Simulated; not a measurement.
# AlCuTe₂: electron bands

A single layer of AlCuTe₂ with a square cell, 3.4 Å from its lowest to its highest nuclei, with a = 4.111 Å in the plane. The plot shows bands calculated with the PBE functional (a plane-wave cutoff of 420 eV and 7 × 7 × 1 k-points). Zero is the top of the valence band.

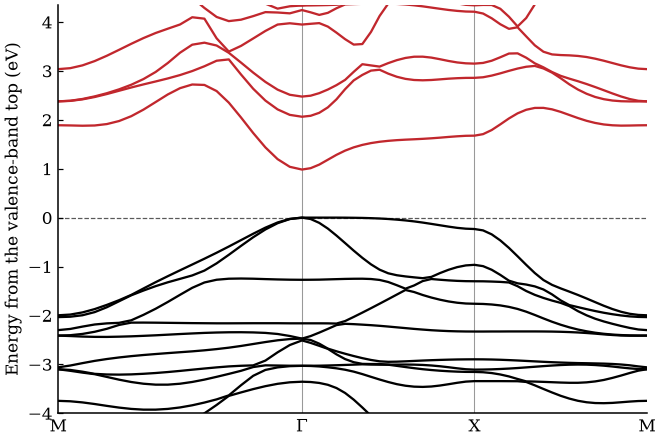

Both band edges lie at Γ on this path. The smallest gap on the path, 0.98 eV, is a vertical one to within 0.01 eV. PBE as a rule gives too small a gap, so the measured one is probably larger. Spin–orbit coupling is left out.

The run (SCF and bands, PBE, AlCuTe2, 4 atoms, k-mesh 7×7×1, cutoff 420 eV) took 4.3 s on 4 threads of Intel Xeon 6975P-C (Granite Rapids), shared host.
